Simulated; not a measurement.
# H_i (antibonding, by P) in BP (F-43m), charge 0

Wanted: the geometry of H_i (antibonding, by P) at charge 0 in BP (F-43m), and the states that it brings. We take a cell of 54 host atoms with 1 H put in.

Calculated with an electronic-structure code; plane-wave PAW DFT, r2SCAN; relaxation and single points of a defect supercell.

## 1. Starting point

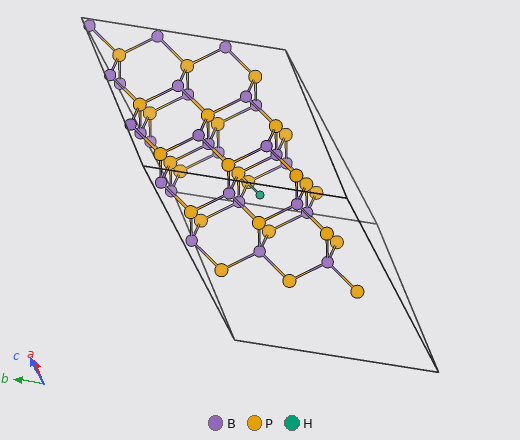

Start, viewed from a free direction; boron purple, phosphorus orange, hydrogen teal.

The cell holds 55 atoms: 27 B, 27 P and 1 H. Its edges and angles: a = 9.912 Å, b = 9.912 Å, c = 9.912 Å, α = 60.0°, β = 60.0°, γ = 60.0°. It derives from BP (space group F-43m). Nearest the centre at fractional (0.189, 0.523, 0.523): H55 at 0.00 Å, P10 at 1.47 Å, B17 at 2.07 Å, B29 at 2.07 Å, B33 at 2.07 Å, P46 at 2.27 Å, P8 at 2.27 Å, P4 at 2.27 Å.

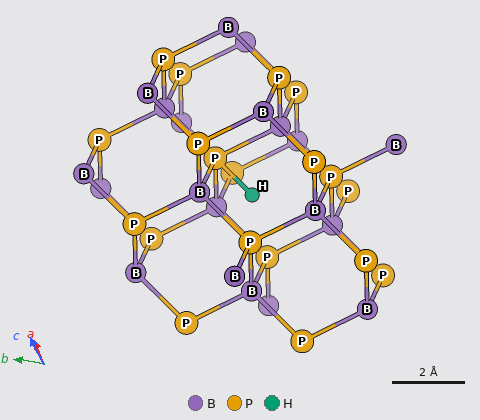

The atoms within 5 Å of the centre.

Coordinates:

```xyz
55
Lattice="0.0000 7.0087 7.0087 7.0087 0.0000 7.0087 7.0087 7.0087 0.0000" Properties=species:S:1:pos:R:3 pbc="T T T"
B     0.0000    0.0000    0.0000
P     3.5043    3.5043    3.5043
B     2.3362    2.3362    0.0000
P     5.8406    5.8406    3.5043
B     4.6725    4.6725    0.0000
P     8.1768    8.1768    3.5043
B     2.3362    0.0000    2.3362
P     5.8406    3.5043    5.8406
B     4.6725    2.3362    2.3362
P     8.1768    5.8406    5.8406
B     7.0087    4.6725    2.3362
P    10.5130    8.1768    5.8406
B     4.6725    0.0000    4.6725
P     8.1768    3.5043    8.1768
B     7.0087    2.3362    4.6725
P    10.5130    5.8406    8.1768
B     9.3449    4.6725    4.6725
P    12.8493    8.1768    8.1768
B     0.0000    2.3362    2.3362
P     3.5043    5.8406    5.8406
B     2.3362    4.6725    2.3362
P     5.8406    8.1768    5.8406
B     4.6725    7.0087    2.3362
P     8.1768   10.5130    5.8406
B     2.3362    2.3362    4.6725
P     5.8406    5.8406    8.1768
B     4.6725    4.6725    4.6725
P     8.1768    8.1768    8.1768
B     7.0087    7.0087    4.6725
P    10.5130   10.5130    8.1768
B     4.6725    2.3362    7.0087
P     8.1768    5.8406   10.5130
B     7.0087    4.6725    7.0087
P    10.5130    8.1768   10.5130
B     9.3449    7.0087    7.0087
P    12.8493   10.5130   10.5130
B     0.0000    4.6725    4.6725
P     3.5043    8.1768    8.1768
B     2.3362    7.0087    4.6725
P     5.8406   10.5130    8.1768
B     4.6725    9.3449    4.6725
P     8.1768   12.8493    8.1768
B     2.3362    4.6725    7.0087
P     5.8406    8.1768   10.5130
B     4.6725    7.0087    7.0087
P     8.1768   10.5130   10.5130
B     7.0087    9.3449    7.0087
P    10.5130   12.8493   10.5130
B     4.6725    4.6725    9.3449
P     8.1768    8.1768   12.8493
B     7.0087    7.0087    9.3449
P    10.5130   10.5130   12.8493
B     9.3449    9.3449    9.3449
P    12.8493   12.8493   12.8493
H     7.3256    4.9894    4.9894
```

Screening for the image-charge correction: ε∞ = 9.31, ε0 = 9.42, computed on the host (DFPT, PBEsol, on the r2SCAN cell), and a cell off the functional's own equilibrium shifts the ionic part.

The relaxed host is scaled by +3.0 % along all axes; the dielectric constants are those of the unstrained host.

The cell's shortest repeat is 9.9 Å.

Spin is on, and the cell's moment is fixed at 1 μB.

## 2. Relaxation, r2SCAN

Each atom starts 0.05 Å or so off its site in a random direction: a symmetric start keeps its symmetry, and would miss off-centre moves and Jahn–Teller distortions. Forces are taken on a 2×2×2 shifted mesh. The electron count is odd, so at least one spin is unpaired; this run locks the moment at 1 μB.

File q0_M1.relax/input.yaml:

```yaml
crystal:
  lattice:
    - [0.0, 2.33623097, 2.33623097]
    - [2.33623097, 0.0, 2.33623097]
    - [2.33623097, 2.33623097, 0.0]
  atoms:
    - { symbol: B, position: [0.0, 0.0, 0.0] }
    - { symbol: P, position: [0.75, 0.75, 0.75] }
  supercell: [3, 3, 3]
  defects:
    - { interstitial: { symbol: H, position: [0.189277, 0.522611, 0.522611] } }
basis:
  ecutwfc: 500
  xc_grid: 2
hamiltonian:
  xc: r2scan
  pseudopotentials: { kind: paw, paw: { folder: soft_1 } }
kpoints:
  mp_grid: { grid: [2, 2, 2], shift: [0.5, 0.5, 0.5] }
magnetization:
  spin_polarized: true
  initial_magnetization: 1
  spin_locking: { lock_magnetization: hard }
scf:
  occupations: { method: fixed }
  max_iter: 80
output:
  forces: true
  charged_corrections: { epsilon: 9.31, static_epsilon: 9.42 }
relax:
  f_tol: 0.02
  max_steps: 80
  random_displacement: { amplitude: 0.05, seed: 3116 }
checkpoint:
  write: "../q0_M1.relax.run"
  compress: false
  write_wavefunctions: true
  write_every: 100000
```

Command:

```sh
$ dft run input.yaml --threads 4 --pin off --max-ram 7536MiB --backend cpu --events-out ev --progress --plain --runs-dir out
```

Numbers of over 12 decimals in the logs are rounded to 6 here.

Output:

```text
[... repeated set-up lines and file paths are left out, and long positions are rounded to six places ...]
Warning: This run holds its total moment fixed (magnetization.spin_locking.lock_magnetization: hard) and mixes its density by anderson or broyden (scf.mixing.algorithm, typed or taken by auto). [...]
Engine: dft, x86_64-unknown-linux-gnu
Pseudopotentials: kind: paw
Pseudopotential: B, paw, valence charge 3, recommended cutoff 500 eV (meta_gga), soft_1/B.paw
Pseudopotential: P, paw, valence charge 5, recommended cutoff 500 eV (meta_gga), soft_1/P.paw
Pseudopotential: H, paw, valence charge 1, recommended cutoff 500 eV (meta_gga), soft_1/H.paw
Functional definition: r2SCAN
  parameter k0 = 0.174
  parameter k1 = 0.065
  parameter a1 = 4.9479
  exchange = r2scan_x(k0 = k0, k1 = k1, a1 = a1)
  correlation = r2scan_c
Crystal: 55 atoms, lattice volume = 688.559 Å³
Basis set: ecut = 500 eV, 17477 PW (Γ), exchange–correlation on 150×150×150 points (8 copies of the dense FFT grid, shifted against one another)
Bands: 164, of which v1, the nominal top of the filled ones, is band 109 counted from 1 (108 counted from 0)
Symmetry: 1 space group operations
k-points: 4 of 8 (time reversal used)
Non-local potential: B, projectors of the file, l = 0: 2, l = 1: 2, l = 2: 1
Non-local potential: P, projectors of the file, l = 0: 2, l = 1: 2, l = 2: 1
Non-local potential: H, projectors of the file, l = 0: 2, l = 1: 1
PAW form: soft (Blöchl's): semilocal exchange-correlation on the pseudo side does not see the compensation charge
PAW frozen core: B, regenerated for the run's functional (the file was generated under x = pbe(κ = 0.804, μ = 0.219515), c = pbe(β = 0.066725))
PAW frozen core: P, regenerated for the run's functional (the file was generated under x = pbe(κ = 0.804, μ = 0.219515), c = pbe(β = 0.066725))
PAW one-centre angular grid: B, 302 points (default); XC on 223 of its mesh's 2233 points in the sphere
PAW one-centre angular grid: P, 302 points (default); XC on 160 Gauss nodes
PAW one-centre angular grid: H, 302 points (default); XC on 160 Gauss nodes
Initial density: superposition of atomic densities (chi_scale 0.1, normalization cell)
Starting moments: Σ|m| = 1 μB on 55 of 55 sites
Initial wavefunctions: pseudopotential atomic-orbital guess
Functional: x = r2scan, c = r2scan; τ floored in thin density (d = 2e-4 eV/Å³)
SCF iter   1: F=—  HF=-24766.872384 eV  |F-HF|=—  |Δ(HF+E_count)|=         —  Δρ=3.73e-2 (↑3.73e-2 ↓3.67e-2)  dr2=3.96e1  dr2_τ=1.10e0  dr2_m=8.46e-2  M=1.000 μB ∫|m|=1.006 μB  β_m=1.20  ethr=3.10e-3  ⟨swp⟩=5.5  Hψ=4808  notcnv=0  defer=413
preconditioner: auto → Resta (q_TF=auto, 2.251 Å⁻¹)  ε∞=4.5  [insulator: Δε(μ)=0.369 eV  Ē_g=11.154 eV  n_scr=136 (ndim 8)  ℏωp=20.8 eV  f_vac=0.000  ε∞_Penn≈4.5]
spin=Collinear: Resta preconditioning applied to the charge; magnetization (m = ρ↑ − ρ↓) channel mixes plain (no charge-response kernel on spin).
SCF iter   2: F=—  HF=-24762.020698 eV  |F-HF|=—  |Δ(HF+E_count)|=    4.85e0  Δρ=2.57e-2 (↑2.57e-2 ↓2.56e-2)  dr2=1.79e1  dr2_τ=3.73e-2  dr2_m=3.86e-3  M=1.000 μB ∫|m|=1.111 μB  β_m=1.20  ethr=3.10e-3  ⟨swp⟩=2.5  Hψ=2071  notcnv=0  defer=407  κ⁻¹=1.0e0(r=1)
SCF iter   3: F=—  HF=-24759.899678 eV  |F-HF|=—  |Δ(HF+E_count)|=    2.12e0  Δρ=9.70e-3 (↑9.59e-3 ↓9.70e-3)  dr2=2.30e0  dr2_τ=8.20e-3  dr2_m=3.24e-3  M=1.000 μB ∫|m|=1.228 μB  β_m=1.20  ethr=3.10e-3  ⟨swp⟩=2.5  Hψ=1852  notcnv=0  defer=404  κ⁻¹=6.5e-2(r=2)
SCF iter   4: F=—  HF=-24759.885087 eV  |F-HF|=—  |Δ(HF+E_count)|=   1.46e-2  Δρ=4.61e-3 (↑4.61e-3 ↓4.61e-3)  dr2=6.19e-1  dr2_τ=1.55e-3  dr2_m=4.76e-4  M=1.000 μB ∫|m|=1.193 μB  β_m=1.20  ethr=1.06e-3  ⟨swp⟩=3.5  Hψ=1718  notcnv=0  defer=426  κ⁻¹=9.2e-3(r=3)
SCF iter   5: F=—  HF=-24759.857314 eV  |F-HF|=—  |Δ(HF+E_count)|=   2.78e-2  Δρ=9.87e-4 (↑9.87e-4 ↓9.87e-4)  dr2=1.35e-2  dr2_τ=3.46e-4  dr2_m=1.42e-3  M=1.000 μB ∫|m|=1.142 μB  β_m=1.20  ethr=2.85e-4  ⟨swp⟩=2.5  Hψ=1662  notcnv=0  defer=428  κ⁻¹=2.4e-4(r=4)
SCF iter   6: F=—  HF=-24759.866976 eV  |F-HF|=—  |Δ(HF+E_count)|=   9.66e-3  Δρ=6.41e-4 (↑6.41e-4 ↓6.22e-4)  dr2=5.28e-3  dr2_τ=1.42e-4  dr2_m=5.89e-5  M=1.000 μB ∫|m|=1.169 μB  β_m=1.20  ethr=6.22e-6  ⟨swp⟩=3.5  Hψ=2046  notcnv=0  defer=428  κ⁻¹=1.3e-4(r=5)
SCF iter   7: F=—  HF=-24759.868993 eV  |F-HF|=—  |Δ(HF+E_count)|=   2.02e-3  Δρ=3.43e-4 (↑3.42e-4 ↓3.43e-4)  dr2=1.48e-3  dr2_τ=3.60e-5  dr2_m=4.72e-5  M=1.000 μB ∫|m|=1.174 μB  β_m=1.20  ethr=2.43e-6  ⟨swp⟩=2.0  Hψ=1477  notcnv=0  defer=428  κ⁻¹=4.6e-5(r=6)
SCF iter   8: F=—  HF=-24759.870364 eV  |F-HF|=—  |Δ(HF+E_count)|=   1.37e-3  Δρ=5.67e-5 (↑4.65e-5 ↓5.67e-5)  dr2=6.77e-5  dr2_τ=6.62e-7  dr2_m=2.03e-6  M=1.000 μB ∫|m|=1.170 μB  β_m=1.20  ethr=6.81e-7  ⟨swp⟩=2.5  Hψ=1825  notcnv=0  defer=428  κ⁻¹=2.7e-6(r=7)
SCF iter   9: F=—  HF=-24759.870372 eV  |F-HF|=—  |Δ(HF+E_count)|=   8.16e-6  Δρ=2.46e-5 (↑2.46e-5 ↓2.34e-5)  dr2=1.54e-5  dr2_τ=3.64e-7  dr2_m=1.06e-7  M=1.000 μB ∫|m|=1.168 μB  β_m=1.20  ethr=3.12e-8  ⟨swp⟩=2.0  Hψ=1859  notcnv=0  defer=428  κ⁻¹=9.1e-7(r=8)
SCF iter  10: F=—  HF=-24759.870365 eV  |F-HF|=—  |Δ(HF+E_count)|=   7.16e-6  Δρ=9.00e-6 (↑8.84e-6 ↓9.00e-6)  dr2=1.17e-6  dr2_τ=1.21e-7  dr2_m=7.21e-8  M=1.000 μB ∫|m|=1.168 μB  β_m=1.20  ethr=4.61e-9  ⟨swp⟩=4.4  Hψ=3605  notcnv=0  κ⁻¹=1.5e-7(r=8)
SCF iter  11: F=-24759.870363 eV  HF=-24759.870363 eV  |F-HF|=3.97e-7  |Δ(HF+E_count)|=   1.38e-6  Δρ=4.75e-6 (↑4.75e-6 ↓4.41e-6)  dr2=3.10e-7  dr2_τ=3.78e-8  dr2_m=4.75e-9  M=1.000 μB ∫|m|=1.168 μB  ethr=5.41e-10  ⟨swp⟩=3.0  Hψ=3080  notcnv=0
SCF 1 converged in 11 iterations: F = -24759.870363 eV  dr2 = 3.10e-7
  greatest PAW one-centre occupation: 0.762 electrons in one spin orbital (limit 2), on the P atom at site 7 (counted from 0), in its partial waves of l = 0
relax step   1: F+E_penalty+E_count = -24759.87036289 eV  Δ(F+E_penalty+E_count) = +0.000e0 eV  max|allowed force component| = 1.476e0 eV/Å  Δτ_max = 0.0000 Å  (11 SCF iters, dr2 threshold 1.00e-5 eV, accepted)
[... the SCF cycles and remarks between the steps are left out from here to the last step ...]
relax step   2: F+E_penalty+E_count = -24760.93153000 eV  Δ(F+E_penalty+E_count) = -1.061e0 eV  max|allowed force component| = 6.313e-1 eV/Å  Δτ_max = 0.1275 Å  (8 SCF iters, dr2 threshold 1.00e-4 eV, accepted)
relax step   3: F+E_penalty+E_count = -24761.26904881 eV  Δ(F+E_penalty+E_count) = -3.375e-1 eV  max|allowed force component| = 1.372e-1 eV/Å  Δτ_max = 0.0551 Å  (8 SCF iters, dr2 threshold 2.49e-5 eV, accepted)
[...]
SCF iter   2: F=—  HF=-24761.278905 eV  |F-HF|=—  |Δ(HF+E_count)|=   9.40e-3  Δρ=5.40e-4 (↑4.94e-4 ↓5.40e-4)  dr2=5.41e-3  dr2_τ=1.19e-5  dr2_m=8.26e-5  M=1.000 μB ∫|m|=1.185 μB  β_m=1.20  ethr=3.90e-6  ⟨swp⟩=3.9  Hψ=2351  notcnv=0  defer=427  κ⁻¹=1.0e0(r=1)
SCF iter   3: F=—  HF=-24761.279215 eV  |F-HF|=—  |Δ(HF+E_count)|=   3.10e-4  Δρ=3.37e-4 (↑3.26e-4 ↓3.37e-4)  dr2=2.16e-3  dr2_τ=5.19e-6  dr2_m=5.38e-6  M=1.000 μB ∫|m|=1.184 μB  β_m=1.20  ethr=2.49e-6  ⟨swp⟩=3.0  Hψ=1733  notcnv=0  defer=427  κ⁻¹=2.0e-1(r=2)
SCF iter   4: F=—  HF=-24761.279269 eV  |F-HF|=—  |Δ(HF+E_count)|=   5.41e-5  Δρ=9.59e-5 (↑7.53e-5 ↓9.59e-5)  dr2=1.39e-4  dr2_τ=7.79e-7  dr2_m=1.19e-5  M=1.000 μB ∫|m|=1.183 μB  β_m=1.20  ethr=9.97e-7  ⟨swp⟩=2.5  Hψ=1814  notcnv=0  defer=427  κ⁻¹=1.8e-2(r=3)
SCF iter   5: F=—  HF=-24761.279396 eV  |F-HF|=—  |Δ(HF+E_count)|=   1.27e-4  Δρ=4.79e-5 (↑4.74e-5 ↓4.79e-5)  dr2=5.69e-5  dr2_τ=1.23e-7  dr2_m=5.87e-7  M=1.000 μB ∫|m|=1.183 μB  β_m=1.20  ethr=6.42e-8  ⟨swp⟩=2.6  Hψ=1814  notcnv=0  defer=427  κ⁻¹=5.8e-3(r=4)
SCF iter   6: F=—  HF=-24761.279202 eV  |F-HF|=—  |Δ(HF+E_count)|=   1.94e-4  Δρ=1.79e-5 (↑1.79e-5 ↓1.74e-5)  dr2=6.20e-6  dr2_τ=4.14e-8  dr2_m=3.76e-7  M=1.000 μB ∫|m|=1.183 μB  β_m=1.20  ethr=2.62e-8  ⟨swp⟩=2.5  Hψ=1993  notcnv=0  defer=427  κ⁻¹=1.1e-3(r=5)
SCF iter   7: F=—  HF=-24761.279206 eV  |F-HF|=—  |Δ(HF+E_count)|=   4.09e-6  Δρ=7.69e-6 (↑6.74e-6 ↓7.69e-6)  dr2=1.28e-6  dr2_τ=5.64e-9  dr2_m=2.59e-8  M=1.000 μB ∫|m|=1.183 μB  β_m=1.20  ethr=2.86e-9  ⟨swp⟩=2.0  Hψ=1805  notcnv=0  defer=427  κ⁻¹=1.6e-4(r=6)
SCF iter   8: F=—  HF=-24761.279207 eV  |F-HF|=—  |Δ(HF+E_count)|=   5.61e-7  Δρ=3.54e-6 (↑3.54e-6 ↓3.50e-6)  dr2=2.23e-7  dr2_τ=1.74e-9  dr2_m=1.05e-8  M=1.000 μB ∫|m|=1.184 μB  β_m=1.20  ethr=5.90e-10  ⟨swp⟩=2.6  Hψ=1845  notcnv=0  defer=427  κ⁻¹=3.6e-5(r=7)
SCF iter   9: F=—  HF=-24761.279207 eV  |F-HF|=—  |Δ(HF+E_count)|=   1.84e-7  Δρ=1.57e-6 (↑1.50e-6 ↓1.57e-6)  dr2=3.26e-8  dr2_τ=4.17e-10  dr2_m=1.30e-9  M=1.000 μB ∫|m|=1.184 μB  β_m=1.20  ethr=4.61e-11  ⟨swp⟩=5.4  Hψ=3802  notcnv=0  κ⁻¹=4.6e-6(r=8)
SCF iter  10: F=-24761.279207 eV  HF=-24761.279207 eV  |F-HF|=1.24e-8  |Δ(HF+E_count)|=   4.05e-8  Δρ=8.86e-7 (↑8.50e-7 ↓8.86e-7)  dr2=1.10e-8  dr2_τ=1.20e-10  dr2_m=1.28e-10  M=1.000 μB ∫|m|=1.184 μB  ethr=1.50e-11  ⟨swp⟩=4.5  Hψ=3449  notcnv=0
SCF 6 converged in 10 iterations: F = -24761.279207 eV  dr2 = 1.10e-8
relax step   6: F+E_penalty+E_count = -24761.27920694 eV  Δ(F+E_penalty+E_count) = -2.136e-3 eV  max|allowed force component| = 5.815e-3 eV/Å  Δτ_max = 0.0604 Å  (10 SCF iters, accepted)
NSCF: frozen V_eff on 4 k-points
the band table was solved once a step of the walk had ended and its energy, with any forces and stress, was formed, with the checks that follow a solve (7939 applications of the Hamiltonian). They found nothing against the state; [...]
iter 1 solved again at ethr=5.07e-12 eV; its pass at ethr=3.10e-3 eV (dr2=1.10e-8 eV) is discarded
SCF iter   1: F=—  HF=-24761.279207 eV  |F-HF|=—  |Δ(HF+E_count)|=         —  Δρ=8.86e-7 (↑8.49e-7 ↓8.86e-7)  dr2=1.10e-8  dr2_τ=1.20e-10  dr2_m=1.27e-10  M=1.000 μB ∫|m|=1.184 μB  β_m=1.20  ethr=5.07e-12  ⟨swp⟩=1.0  Hψ=3656  notcnv=0
SCF iter   2: F=-24761.279207 eV  HF=-24761.279207 eV  |F-HF|=7.17e-9  |Δ(HF+E_count)|=   6.68e-9  Δρ=6.61e-7 (↑6.45e-7 ↓6.61e-7)  dr2=6.31e-9  dr2_τ=6.39e-11  dr2_m=9.48e-12  M=1.000 μB ∫|m|=1.184 μB  ethr=5.07e-12  ⟨swp⟩=2.6  Hψ=2242  notcnv=0
SCF 7 converged in 2 iterations: F = -24761.279207 eV  dr2 = 6.31e-9
NSCF: frozen V_eff on 4 k-points
the band table was solved once a step of the walk had ended and its energy, with any forces and stress, was formed, with the checks that follow a solve (4939 applications of the Hamiltonian). They found nothing against the state; [...]
SCF converged after 2 iterations
Stability not checked: this state was not tested for a lower state beside it, because the mixer in use, unlike msr1, does not test its closes by its own steps (another_mixer; see scf.mixing.algorithm and scf.lower_state_search)
Magnetization: 1.0000 μB (109.0000 up, 108.0000 down)
Absolute magnetization: 1.1862 μB (∫|ρ↑−ρ↓|, with the PAW one-centre terms)
Spin contamination: 0.0084 ħ² per cell (⟨S²⟩ above its minimum at these occupations)
Per-site moments (μB) at R_I (Å): [(0.000571864, 0.833911), (0.000951271, 0.833744), (0.00227356, 0.834904), [... 52 left out ...]
Free energy (F): -24761.279207 eV
Harris-Foulkes:  -24761.279207 eV  (|F-HF|=7.17e-9)
Internal energy: -24761.279207 eV  (E = F + TS)
E sigma→0 (E₀):  -24761.279207 eV
Fermi energy:    7.903417 (↑ 7.903417, ↓ 7.853090) eV
--- Per-component energies (eV) ---
  E_band       = 340.694560
  E_kinetic    = 3159.137689
  E_local      = -1803.316709  (includes V_loc(G=0)·N_el)
  E_nonlocal   = 1041.830239
  E_hartree    = 491.870091
  E_xc         = -2710.479150
  E_vxc        = -2900.956916  (∫ρ·V_xc dr)
  E_paw        = -17426.827352  (= ΣΔE_a)
  E_vpaw       = -271.775146  (= ΣTr[D̂ρ^β])
  E_aug_tail   = -0.000062  (compensation charges beyond the density's cutoff)
  E_vtau       = 132.035258  (kinetic-family band-sum trace: ∫τ·v_τ [+ j·A + Jᵃ·Aᵃ] dr)
  E_ewald      = -7510.543271
  E_core_change = -2.950681  (= ΣΔE_core)
  E_smearing   = -0.000000  (= −TS)
  E_closure    = 0.000000  (closes the sum)
  Σ components = -24761.279207   (vs F -24761.279207, Δ=0.00e0)
--- Forces (eV/Å), atoms counted from 1 ---
  atom   1  B     -0.00123016    -0.00176060    -0.00154498
  atom   2  P      0.00113018     0.00019984     0.00033352
  [... 1 atom left out ...]
  atom   4  P     -0.00133030     0.00174990    -0.00090534
  [... 3 atoms left out ...]
  atom   8  P     -0.00133532    -0.00149511     0.00192636
  [... 1 atom left out ...]
  atom  10  P      0.00414823     0.00384864     0.00351594
  atom  11  B      0.00021275     0.00002217    -0.00098481
  [... 3 atoms left out ...]
  atom  15  B      0.00006746    -0.00097554     0.00012646
  [... 1 atom left out ...]
  atom  17  B     -0.00035161    -0.00041034    -0.00085956
  [... 11 atoms left out ...]
  atom  29  B     -0.00063310    -0.00035058    -0.00093876
  [... 3 atoms left out ...]
  atom  33  B     -0.00076407    -0.00105934    -0.00090704
  [... 12 atoms left out ...]
  atom  46  P      0.00174424    -0.00118125    -0.00068169
  [... 8 atoms left out ...]
  atom  55  H      0.00522005     0.00516860     0.00590424
  max |Σ_I F_I| component: 6.18e-3 eV/Å
--- Band table (eV; the first three rows and the last of 8) ---
  k-point 0 ↑: bands = ["-7.3633", "-6.4159", "-5.9176", "-5.7480", [... 156 left out ...] "14.3274", "14.3274", "14.7917", "15.1364"]
  k-point 1 ↑: bands = ["-7.0507", "-6.7193", "-6.3908", "-6.1133", [... 156 left out ...] "14.2250", "14.3102", "14.3217", "14.3689"]
  [... further k-points left out ...]
--- Relaxed structure (6 steps of the walk, 6 accepted, 0 SCFs on fresh bases) ---
  F+E_penalty+E_count = -24761.27920694 eV   max|allowed force component| = 5.815e-3 eV/Å
  atoms:
    - { symbol: B, position: [-0.000366, 0.001103, 9.417633793690352e-5] }
    - { symbol: P, position: [0.249798, 0.251104, 0.250092] }
    [... 1 atom left out ...]
    - { symbol: P, position: [0.250232, 0.249442, 0.584006] }
    [... 3 atoms left out ...]
    - { symbol: P, position: [0.250232, 0.585013, 0.248442] }
    [... 1 atom left out ...]
    - { symbol: P, position: [0.247229, 0.581997, 0.580988] }
    - { symbol: B, position: [-0.000867, 0.333913, 0.667692] }
    [... 3 atoms left out ...]
    - { symbol: B, position: [-0.000866, 0.668701, 0.332907] }
    [... 1 atom left out ...]
    - { symbol: B, position: [-0.004984, 0.670410, 0.669396] }
    [... 11 atoms left out ...]
    - { symbol: B, position: [0.335637, 0.329784, 0.669402] }
    [... 3 atoms left out ...]
    - { symbol: B, position: [0.335633, 0.670406, 0.328788] }
    [... 12 atoms left out ...]
    - { symbol: P, position: [0.914664, 0.585011, 0.584005] }
    [... 8 atoms left out ...]
    - { symbol: H, position: [0.177814, 0.512580, 0.511695] }
```

Wall time 2.7 min (4 threads of Intel Xeon 6975P-C (Granite Rapids), shared host); peak memory 3.9 GiB.

(Continued in part 2 of 2.)

[Logs are printed without paths, hosts, clocks, repeated set-up lines and the standing remarks that a program may print on its own settings, such as how far it seeks lower states.]

[Hosts, paths, dates, database ids (printed as entryN), source tags and the programs' standing remarks are cut or masked in the printed files.]

[A defect's name tells the site on which it was built; relaxed atoms can leave that site.]

[For some hosts the program warned that the k-mesh of the response run may be too coarse for force constants and the static dielectric constant; such warnings are not shown here.]
